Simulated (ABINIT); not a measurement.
# AlPO4 (P6_3mc): G0W0 with ABINIT, start to end, part 2 of 3

Wanted: ground state, empty states, screening and self-energy for AlPO4 (P6_3mc).

ABINIT 10.8.3; LDA and many-body steps on it, plane waves. Known limits of the many-body steps: not at the basis limit; coarse k mesh.

So far. Step 2 (Ground state): The gap is direct, at Γ.

## Step 3: Bands along the symmetry lines

Level of this step: DFT, LDA, plane waves, norm-conserving pseudopotentials (ABINIT).

Levels along a band path, at the cheap level, show where the edges lie and whether the meshes to come will hold them.

Contents of run.abi:

```
acell 3*1.0 Angstrom
rprim 
  5.286038595291 -0.000000000023 0.000000000000
  -2.643019297626 4.577843708919 0.000000000000
  0.000000000000 0.000000000000 8.629421130000
ntypat 3
znucl 13 15 8
natom 12
typat 1 1 2 2 3 3 3 3 3 3 3 3
xred 
  0.333333333333 0.666666666667 0.061953480000
  0.666666666667 0.333333333333 0.561953480000
  0.666666666667 0.333333333333 0.936991050000
  0.333333333333 0.666666666667 0.436991050000
  0.021461586667 0.510730793333 0.495434450000
  0.510730793333 0.021461586667 0.995434450000
  0.978538413333 0.489269206667 0.995434450000
  0.333333333333 0.666666666667 0.261550200000
  0.666666666667 0.333333333333 0.761550200000
  0.489269206667 0.510730793333 0.495434450000
  0.489269206667 0.978538413333 0.495434450000
  0.510730793333 0.489269206667 0.995434450000
pp_dirpath "pseudos"
pseudos "Al.upf, P.upf, O.upf"
ecut 36
iscf -2
irdden 1
kptopt 0
nkpt 39
kpt 
  0.00000000 0.00000000 0.00000000
  0.12500000 0.00000000 0.00000000
  0.25000000 0.00000000 0.00000000
  0.37500000 0.00000000 0.00000000
  0.50000000 0.00000000 0.00000000
  0.45833333 0.08333333 0.00000000
  0.41666666 0.16666666 0.00000000
  0.37500000 0.25000000 0.00000000
  0.33333333 0.33333333 0.00000000
  0.25000000 0.25000000 0.00000000
  0.16666666 0.16666666 0.00000000
  0.08333333 0.08333333 0.00000000
  0.00000000 0.00000000 0.00000000
  0.00000000 0.00000000 0.12500000
  0.00000000 0.00000000 0.25000000
  0.00000000 0.00000000 0.37500000
  0.00000000 0.00000000 0.50000000
  0.12500000 0.00000000 0.50000000
  0.25000000 0.00000000 0.50000000
  0.37500000 0.00000000 0.50000000
  0.50000000 0.00000000 0.50000000
  0.45833333 0.08333333 0.50000000
  0.41666666 0.16666666 0.50000000
  0.37500000 0.25000000 0.50000000
  0.33333333 0.33333333 0.50000000
  0.25000000 0.25000000 0.50000000
  0.16666666 0.16666666 0.50000000
  0.08333333 0.08333333 0.50000000
  0.00000000 0.00000000 0.50000000
  0.50000000 0.00000000 0.50000000
  0.50000000 0.00000000 0.37500000
  0.50000000 0.00000000 0.25000000
  0.50000000 0.00000000 0.12500000
  0.50000000 0.00000000 0.00000000
  0.33333333 0.33333333 0.50000000
  0.33333333 0.33333333 0.37500000
  0.33333333 0.33333333 0.25000000
  0.33333333 0.33333333 0.12500000
  0.33333333 0.33333333 0.00000000
istwfk *1
nband 47
nbdbuf 10
tolwfr 1e-07
nstep 50
prtwf 0
prtvol 0
indata_prefix "in"
outdata_prefix "out"
tmpdata_prefix "tmp"
```

Started as:

```
$ OMP_NUM_THREADS=1 mpirun -n 8 abinit run.abi > log
```

Numbers of over 12 decimals in the logs are rounded to 6 here.

The log of the run:

```text
.Version 10.8.3 of ABINIT. v10.8.2 released Aug 2026.

 Symmetries : space group P6_3 m c (#186); Bravais hP (primitive hexag.)
[... echo of the input left out ...]
== DATASET  1 ==================================================================
-   mpi_nproc: 8, omp_nthreads: 1 (-1 if OMP is not activated)

--- !DatasetInfo
iteration_state: {dtset: 1, }
dimensions: {natom: 12, nkpt: 39, mband: 47, nsppol: 1, nspinor: 1, nspden: 1, mpw: 14636, }
cutoff_energies: {ecut:  36.0, pawecutdg:  -1.0, }
electrons: {nelect:   6.40000000E+01, charge:   0.00000000E+00, occopt:   1.00000000E+00, tsmear:   1.00000000E-02, }

 Real(R)+Recip(G) space primitive vectors, cartesian coordinates (Bohr,Bohr^-1):
 R(1)=  9.9891652  0.0000000  0.0000000  G(1)=  0.1001085  0.0577976  0.0000000
 R(2)= -4.9945826  8.6508709  0.0000000  G(2)=  0.0000000  0.1155953  0.0000000
 R(3)=  0.0000000  0.0000000 16.3072426  G(3)=  0.0000000  0.0000000  0.0613224
 Unit cell volume ucvol=  1.4091900E+03 bohr^3
 Angles (23,13,12)=  9.00000000E+01  9.00000000E+01  1.20000000E+02 degrees

 getcut: wavevector=  0.0000  0.0000  0.0000  ngfft=  54  54  90
         ecut(hartree)=     36.000   => boxcut(ratio)=   2.00192

--- Pseudopotential description ------------------------------------------------
- Al Generated using ONCVPSP code by D. R. Hamann
- 13.00000   3.00000  180309                  znucl, zion, pspdat
12 -1012 2 -1 1854                            pspcod,pspxc,lmax,lloc,mmax
     nproj     2     2     2
  pspatm : epsatm=    0.57439143
         --- l  ekb(1:nproj) -->
             0    5.725870    0.726131
             1    6.190420    0.914022
             2   -4.229503   -0.925599
 pspatm: atomic psp has been read  and splines computed

- P Generated using ONCVPSP code by D. R. Hamann
- 15.00000   5.00000  180309                  znucl, zion, pspdat
12 -1012 2 -1 1298                            pspcod,pspxc,lmax,lloc,mmax
     nproj     2     2     2
  pspatm : epsatm=    7.03163270
         --- l  ekb(1:nproj) -->
[...]
pspatm: atomic psp has been read  and splines computed

- O Generated using ONCVPSP code by D. R. Hamann
-  8.00000   6.00000  201201                  znucl, zion, pspdat
12 -1012 2 -1 926                             pspcod,pspxc,lmax,lloc,mmax
     nproj     2     2     1
  pspatm : epsatm=    6.27558587
         --- l  ekb(1:nproj) -->
[...]
2   -1.033686
 pspatm: atomic psp has been read  and splines computed

--------------------------------------------------------------------------------

================================================================================
 prteigrs : about to open file out_EIG
 Non-SCF case, kpt    1 (  0.00000  0.00000  0.00000), residuals and eigenvalues=
  4.06E-08  3.96E-08  4.59E-08  4.24E-08  7.62E-08  8.94E-08  3.65E-08  7.59E-08
[...]
--- !ResultsGS
iteration_state: {dtset: 1, }
comment   : Summary of ground state results
lattice_vectors:
- [  9.9891652,  -0.0000000,   0.0000000, ]
- [ -4.9945826,   8.6508709,   0.0000000, ]
- [  0.0000000,   0.0000000,  16.3072426, ]
lattice_lengths: [   9.98917,    9.98917,   16.30724, ]
lattice_angles: [ 90.000,  90.000, 120.000, ] # degrees, (23, 13, 12)
lattice_volume:   1.4091900E+03
convergence: {deltae:  0.000E+00, res2:  0.000E+00, residm:  9.970E-08, diffor:  0.000E+00, }
etotal    :  -1.51244655E+02
entropy   :   0.00000000E+00
fermie    :  -6.01043434E-02
cartesian_stress_tensor: null
pressure_GPa: null
xred      :
- [  3.3333E-01,   6.6667E-01,   6.1953E-02, Al]
- [  6.6667E-01,   3.3333E-01,   5.6195E-01, Al]
- [  6.6667E-01,   3.3333E-01,   9.3699E-01,  P]
- [  3.3333E-01,   6.6667E-01,   4.3699E-01,  P]
- [  2.1462E-02,   5.1073E-01,   4.9543E-01,  O]
- [  5.1073E-01,   2.1462E-02,   9.9543E-01,  O]
- [  9.7854E-01,   4.8927E-01,   9.9543E-01,  O]
[...]
- [  4.8927E-01,   9.7854E-01,   4.9543E-01,  O]
- [  5.1073E-01,   4.8927E-01,   9.9543E-01,  O]
cartesian_forces: null
force_length_stats: {min: null, max: null, mean: null, }

 Integrated electronic density in atomic spheres:
 ------------------------------------------------
 Atom  Sphere_radius  Integrated_density
[...]
================================================================================

 ----iterations are completed or convergence reached----

 Mean square residual over all n,k,spin=   58.271E-09; max=  99.702E-09
 reduced coordinates (array xred) for   12 atoms
[...]
0.489269206667      0.978538413333      0.495434450000
       0.510730793333      0.489269206667      0.995434450000

 cartesian coordinates (angstrom) at end:
    1      1.3e-11     3.051896     0.534623
    2      2.643019     1.525948     4.849333
    3      2.643019     1.525948     8.085690
[...]
11      1.908e-11     4.479596     4.275313
   12      1.406595     2.239798     8.590023
 length scales=  1.889726125908  1.889726125908  1.889726125908 bohr
              =  1.000000000000  1.000000000000  1.000000000000 angstroms
 prteigrs : about to open file out_EIG
 Eigenvalues (hartree) for nkpt=  39  k points:
 kpt#   1, nband= 47, wtk=  1.00000, kpt=  0.0000  0.0000  0.0000 (reduced coord)
[...]
kpt#   2, nband= 47, wtk=  1.00000, kpt=  0.1250  0.0000  0.0000 (reduced coord)
[...]
kpt#   3, nband= 47, wtk=  1.00000, kpt=  0.2500  0.0000  0.0000 (reduced coord)
[...]
kpt#  38, nband= 47, wtk=  1.00000, kpt=  0.3333  0.3333  0.1250 (reduced coord)
[...]
0.30886    0.30887    0.34523    0.34564    0.35403    0.36571    0.36611
 kpt#  39, nband= 47, wtk=  1.00000, kpt=  0.3333  0.3333  0.0000 (reduced coord)
[...]
-0.13624   -0.13487   -0.09715   -0.09715   -0.09328   -0.08520   -0.08520   -0.06704
   0.22906    0.24382    0.24382    0.24980    0.28036    0.28036    0.29079    0.30254
   0.30254    0.30627    0.34546    0.34726    0.35155    0.36694    0.36853

== END DATASET(S) ==============================================================
================================================================================

 -outvars: echo values of variables after computation  --------
            nband          47
             nkpt          39
          spgroup         186
 [... the other variables as echoed above ...]

 Calculation completed.
```

It took 95 s on 8 MPI ranks of Arm Neoverse V1, shared host; peak memory 1.1 GiB.

Numbers from this step:

* gap: 5.343 eV
* k of the valence top: 0, 0, 0
* k of the conduction bottom: 0, 0, 0
* least direct gap: 5.343 eV

The gap is 5.343 eV, as in the run before at this level.

Electronic bands along the path, in eV, zero at the top of the highest filled band:

```tsv
point	band 29	band 30	band 31	band 32	band 33	band 34	band 35	band 36
Γ	-0.02	-0.02	-0.01	0.00	5.34	7.45	7.80	8.18
M	-0.83	-0.71	-0.58	-0.01	7.47	7.48	8.35	8.78
K	-0.90	-0.68	-0.68	-0.19	7.87	8.27	8.27	8.43
Γ	-0.02	-0.02	-0.01	0.00	5.34	7.45	7.80	8.18
A	-0.40	-0.40	0.00	0.00	6.06	6.06	8.34	8.34
L	-0.70	-0.70	-0.31	-0.31	7.66	7.66	8.07	8.07
H	-0.61	-0.61	-0.51	-0.51	8.09	8.09	8.36	8.36
A	-0.40	-0.40	0.00	0.00	6.06	6.06	8.34	8.34
jump to L	-0.70	-0.70	-0.31	-0.31	7.66	7.66	8.07	8.07
M	-0.83	-0.71	-0.58	-0.01	7.47	7.48	8.35	8.78
jump to H	-0.61	-0.61	-0.51	-0.51	8.09	8.09	8.36	8.36
K	-0.90	-0.68	-0.68	-0.19	7.87	8.27	8.27	8.43
```

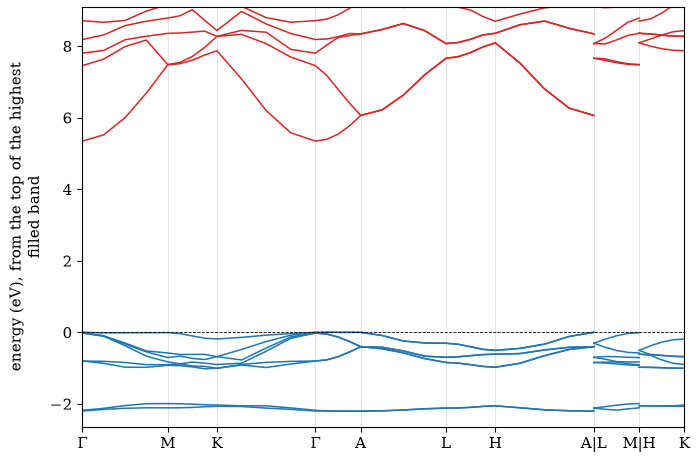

Electronic bands along the path; lines of filled and empty bands in two colours.

## Step 4: Empty states on the mesh, 3×3×2 mesh, 533 bands

The sums over transitions need many empty states on a uniform mesh; this step solves for them.

Contents of run.abi:

```
acell 3*1.0 Angstrom
rprim 
  5.286038595291 -0.000000000023 0.000000000000
  -2.643019297626 4.577843708919 0.000000000000
  0.000000000000 0.000000000000 8.629421130000
ntypat 3
znucl 13 15 8
natom 12
typat 1 1 2 2 3 3 3 3 3 3 3 3
xred 
  0.333333333333 0.666666666667 0.061953480000
  0.666666666667 0.333333333333 0.561953480000
  0.666666666667 0.333333333333 0.936991050000
  0.333333333333 0.666666666667 0.436991050000
  0.021461586667 0.510730793333 0.495434450000
  0.510730793333 0.021461586667 0.995434450000
  0.978538413333 0.489269206667 0.995434450000
  0.333333333333 0.666666666667 0.261550200000
  0.666666666667 0.333333333333 0.761550200000
  0.489269206667 0.510730793333 0.495434450000
  0.489269206667 0.978538413333 0.495434450000
  0.510730793333 0.489269206667 0.995434450000
pp_dirpath "pseudos"
pseudos "Al.upf, P.upf, O.upf"
ecut 36
ngkpt 3 3 2
nshiftk 1
shiftk 0 0 0
kptopt 1
chksymbreak 0
iscf -2
irdden 1
istwfk *1
nband 533
nbdbuf 48
tolwfr 1e-09
nstep 60
prtvol 0
indata_prefix "in"
outdata_prefix "out"
tmpdata_prefix "tmp"
```

Started as:

```
$ OMP_NUM_THREADS=1 mpirun -n 6 abinit run.abi > log
```

The log of the run:

```text
.Version 10.8.3 of ABINIT. v10.8.2 released Aug 2026.

 Symmetries : space group P6_3 m c (#186); Bravais hP (primitive hexag.)
[... echo of the input left out ...]
== DATASET  1 ==================================================================
-   mpi_nproc: 6, omp_nthreads: 1 (-1 if OMP is not activated)

--- !DatasetInfo
iteration_state: {dtset: 1, }
dimensions: {natom: 12, nkpt: 6, mband: 533, nsppol: 1, nspinor: 1, nspden: 1, mpw: 14624, }
cutoff_energies: {ecut:  36.0, pawecutdg:  -1.0, }
electrons: {nelect:   6.40000000E+01, charge:   0.00000000E+00, occopt:   1.00000000E+00, tsmear:   1.00000000E-02, }

 Real(R)+Recip(G) space primitive vectors, cartesian coordinates (Bohr,Bohr^-1):
 R(1)=  9.9891652  0.0000000  0.0000000  G(1)=  0.1001085  0.0577976  0.0000000
 R(2)= -4.9945826  8.6508709  0.0000000  G(2)=  0.0000000  0.1155953  0.0000000
 R(3)=  0.0000000  0.0000000 16.3072426  G(3)=  0.0000000  0.0000000  0.0613224
 Unit cell volume ucvol=  1.4091900E+03 bohr^3
 Angles (23,13,12)=  9.00000000E+01  9.00000000E+01  1.20000000E+02 degrees

 getcut: wavevector=  0.0000  0.0000  0.0000  ngfft=  54  54  90
         ecut(hartree)=     36.000   => boxcut(ratio)=   2.00192

--- Pseudopotential description ------------------------------------------------
- Al Generated using ONCVPSP code by D. R. Hamann
- 13.00000   3.00000  180309                  znucl, zion, pspdat
12 -1012 2 -1 1854                            pspcod,pspxc,lmax,lloc,mmax
     nproj     2     2     2
  pspatm : epsatm=    0.57439143
         --- l  ekb(1:nproj) -->
             0    5.725870    0.726131
             1    6.190420    0.914022
             2   -4.229503   -0.925599
 pspatm: atomic psp has been read  and splines computed

- P Generated using ONCVPSP code by D. R. Hamann
- 15.00000   5.00000  180309                  znucl, zion, pspdat
12 -1012 2 -1 1298                            pspcod,pspxc,lmax,lloc,mmax
     nproj     2     2     2
  pspatm : epsatm=    7.03163270
         --- l  ekb(1:nproj) -->
[...]
pspatm: atomic psp has been read  and splines computed

- O Generated using ONCVPSP code by D. R. Hamann
-  8.00000   6.00000  201201                  znucl, zion, pspdat
12 -1012 2 -1 926                             pspcod,pspxc,lmax,lloc,mmax
     nproj     2     2     1
  pspatm : epsatm=    6.27558587
         --- l  ekb(1:nproj) -->
[...]
2   -1.033686
 pspatm: atomic psp has been read  and splines computed

--------------------------------------------------------------------------------

================================================================================
 prteigrs : about to open file out_EIG
 Non-SCF case, kpt    1 (  0.00000  0.00000  0.00000), residuals and eigenvalues=
  1.79E-10  1.39E-10  1.35E-10  1.63E-10  2.07E-10  1.26E-10  1.37E-10  2.75E-10
[...]
-6.9891E-01 -6.9891E-01 -4.2099E-01 -3.8635E-01 -3.0364E-01 -2.8494E-01
 -2.8494E-01 -2.8478E-01 -2.7723E-01 -2.7723E-01 -1.7542E-01 -1.6002E-01
[...]
3.5397E+00  3.5475E+00  3.5475E+00  3.5514E+00  3.5516E+00  3.5572E+00
  3.5623E+00  3.5640E+00  3.5674E+00  3.5677E+00  3.5703E+00  3.5751E+00
  3.5787E+00  3.5799E+00  3.5811E+00  3.5847E+00  3.6008E+00
 prteigrs : prtvol=0 or 1, do not print more k-points.

--- !ResultsGS
iteration_state: {dtset: 1, }
comment   : Summary of ground state results
lattice_vectors:
- [  9.9891652,  -0.0000000,   0.0000000, ]
- [ -4.9945826,   8.6508709,   0.0000000, ]
- [  0.0000000,   0.0000000,  16.3072426, ]
lattice_lengths: [   9.98917,    9.98917,   16.30724, ]
lattice_angles: [ 90.000,  90.000, 120.000, ] # degrees, (23, 13, 12)
lattice_volume:   1.4091900E+03
convergence: {deltae:  0.000E+00, res2:  0.000E+00, residm:  9.969E-10, diffor:  0.000E+00, }
etotal    :  -1.51244655E+02
entropy   :   0.00000000E+00
fermie    :  -6.01043434E-02
cartesian_stress_tensor: null
pressure_GPa: null
xred      :
- [  3.3333E-01,   6.6667E-01,   6.1953E-02, Al]
- [  6.6667E-01,   3.3333E-01,   5.6195E-01, Al]
- [  6.6667E-01,   3.3333E-01,   9.3699E-01,  P]
- [  3.3333E-01,   6.6667E-01,   4.3699E-01,  P]
- [  2.1462E-02,   5.1073E-01,   4.9543E-01,  O]
- [  5.1073E-01,   2.1462E-02,   9.9543E-01,  O]
- [  9.7854E-01,   4.8927E-01,   9.9543E-01,  O]
[...]
- [  4.8927E-01,   9.7854E-01,   4.9543E-01,  O]
- [  5.1073E-01,   4.8927E-01,   9.9543E-01,  O]
cartesian_forces: null
force_length_stats: {min: null, max: null, mean: null, }

 Integrated electronic density in atomic spheres:
 ------------------------------------------------
 Atom  Sphere_radius  Integrated_density
[...]
================================================================================

 ----iterations are completed or convergence reached----

 Mean square residual over all n,k,spin=   38.283E-11; max=  99.687E-11
 reduced coordinates (array xred) for   12 atoms
[...]
0.489269206667      0.978538413333      0.495434450000
       0.510730793333      0.489269206667      0.995434450000

 cartesian coordinates (angstrom) at end:
    1      1.3e-11     3.051896     0.534623
    2      2.643019     1.525948     4.849333
    3      2.643019     1.525948     8.085690
[...]
11      1.908e-11     4.479596     4.275313
   12      1.406595     2.239798     8.590023
 length scales=  1.889726125908  1.889726125908  1.889726125908 bohr
              =  1.000000000000  1.000000000000  1.000000000000 angstroms
 prteigrs : about to open file out_EIG
 Eigenvalues (hartree) for nkpt=   6  k points:
 kpt#   1, nband=533, wtk=  0.05556, kpt=  0.0000  0.0000  0.0000 (reduced coord)
[...]
3.53383    3.53442    3.53443    3.53965    3.53966    3.54749    3.54752    3.55140
   3.55156    3.55722    3.56228    3.56395    3.56742    3.56775    3.57030    3.57512
   3.57866    3.57986    3.58110    3.58472    3.60077
 prteigrs : prtvol=0 or 1, do not print more k-points.

== END DATASET(S) ==============================================================
================================================================================

 -outvars: echo values of variables after computation  --------
            nband         533
             nkpt           6
          spgroup         186
 [... the other variables as echoed above ...]

 Calculation completed.
```

Run time: 14 min. Hardware: 6 MPI ranks; peak memory 1.7 GiB; 83 min of CPU time.

Numbers from this step:

- gap: 5.343 eV
- k of the valence top: 0, 0, 0
- k of the conduction bottom: 0, 0, 0
- least direct gap: 5.343 eV
- k points computed: 6
- lowest point of the top converged band, above the valence top: 94.0341 eV

On this mesh the gap is 5.343 eV.

## Step 5: Screening, 3×3×2 mesh, 485 bands, screening to 201.4 eV

The RPA dielectric matrix is built and inverted for each q.

This step: RPA screening on LDA, plane waves, norm-conserving pseudopotentials.

run.abi, as its differences from that of step 4:

```diff
@@ -30,10 +30,11 @@
 chksymbreak 0
-iscf -2
-irdden 1
 istwfk *1
-nband 533
-nbdbuf 48
-tolwfr 1e-09
-nstep 60
-prtvol 0
+occopt 1
+irdwfk 1
+optdriver 3
+nband 485
+ecuteps 7.4
+inclvkb 2
+awtr 1
+symchi 1
 indata_prefix "in"
```

Started as:

```
$ OMP_NUM_THREADS=1 mpirun -n 8 abinit run.abi > log
```

The log of the run:

```text
.Version 10.8.3 of ABINIT. v10.8.2 released Aug 2026.

 Symmetries : space group P6_3 m c (#186); Bravais hP (primitive hexag.)
[... echo of the input left out ...]
== DATASET  1 ==================================================================
-   mpi_nproc: 8, omp_nthreads: 1 (-1 if OMP is not activated)

--- !DatasetInfo
iteration_state: {dtset: 1, }
dimensions: {natom: 12, nkpt: 6, mband: 485, nsppol: 1, nspinor: 1, nspden: 1, mpw: 14624, }
cutoff_energies: {ecut:  36.0, pawecutdg:  -1.0, }
electrons: {nelect:   6.40000000E+01, charge:   0.00000000E+00, occopt:   1.00000000E+00, tsmear:   1.00000000E-02, }

 SCREENING: Calculation of the susceptibility and dielectric matrices

 Based on a program developped by R.W. Godby, V. Olevano, G. Onida, and L. Reining.
 Incorporated in ABINIT by V. Olevano, G.-M. Rignanese, and M. Torrent.
.Using double precision arithmetic ; gwpc =  8

[... cell and pseudopotentials left out ...]
--------------------------------------------------------------------------------

 ==== K-mesh for the wavefunctions ====
 Number of points in the irreducible wedge :     6
[... list of points left out ...]
 Together with 12 symmetry operations and time-reversal symmetry
 yields    18 points in the full Brillouin Zone.

 ==== Q-mesh for the screening function ====
 Number of points in the irreducible wedge :     6
[... list of points left out ...]
 Together with 12 symmetry operations and time-reversal symmetry
 yields    18 points in the full Brillouin Zone.

 setmesh: FFT mesh size selected  =    36x   36x   64
          total number of points  =        82944

 vcoul_init : cutoff-mode = AUXILIARY_FUNCTION
 q-points for optical limit:   1
     1)      0.000010    0.000020    0.000030

- screening: taking advantage of time-reversal symmetry
- Maximum band index for partially occupied states nbvw = 32
- Remaining bands to be divided among processors   nbcw = 453
- Number of bands treated by each node ~56

 Number of electrons calculated from density =   64.0000; Expected =   64.0000
 average of density, n =  0.045416
 r_s =    1.7387
 omega_plasma =   20.5571 [eV]

 calculating chi0 at frequencies [eV] :
  1    0.000000E+00    0.000000E+00
  2    0.000000E+00    2.055705E+01

--------------------------------------------------------------------------------
  q-point number  1        q = ( 0.000000, 0.000000, 0.000000) [r.l.u.]
--------------------------------------------------------------------------------
[... chi0 elements left out ...]
 For q-point:  0.000010 0.000020 0.000030
  dielectric constant =   1.9467
  dielectric constant without local fields =   2.1422

  Average fulfillment of the sum rule on Im[epsilon] for q-point    1 :     76.63  [%]
[... wings left out ...]
  q-point number  2        q = ( 0.333333, 0.000000, 0.000000) [r.l.u.]
--------------------------------------------------------------------------------
[... chi0 elements left out ...]
  Average fulfillment of the sum rule on Im[epsilon] for q-point    2 :     79.16  [%]

 [... 4 further q-points ...]
```

Elapsed: 16 min, on 8 MPI ranks; peak memory 8.9 GiB.

This step gave:

```yaml
eps_infinity_with_local_fields_on_this_mesh_along_the_program_s_q_direction: 1.947
the_same_without_local_fields: 2.142
plasma_frequency: 20.56 eV
plane_waves_in_the_screening_matrix: 1351
```

Local fields lower ε∞ by 9 %. On a Γ-centred mesh this coarse the value itself is usually too large, while a short band sum pulls it down.

(Continued in part 3 of 3.)

[Paths, hosts, dates, memory and timing lines, banners, echoed tables and standing remarks are left out of the program output.]

[Logs are printed without paths, hosts, clocks, repeated set-up lines and the standing remarks that a program may print on its own settings, such as how far it seeks lower states.]

[Runs of the session that timed out or met a known fault of the program may be left out.]

[Hosts, paths, dates, database ids (printed as entryN), source tags and the programs' standing remarks are cut or masked in the printed files.]

[G0W0 gaps are taken among the corrected bands and points alone; a level outside them can change the order at an edge.]

[Where the unnamed code stands beside ABINIT at settings called matched, ABINIT's density can come from a denser mesh and the files from another edition; pairs whose starting gaps differed by over 0.03 eV were left out, so agreement reads better than it is.]
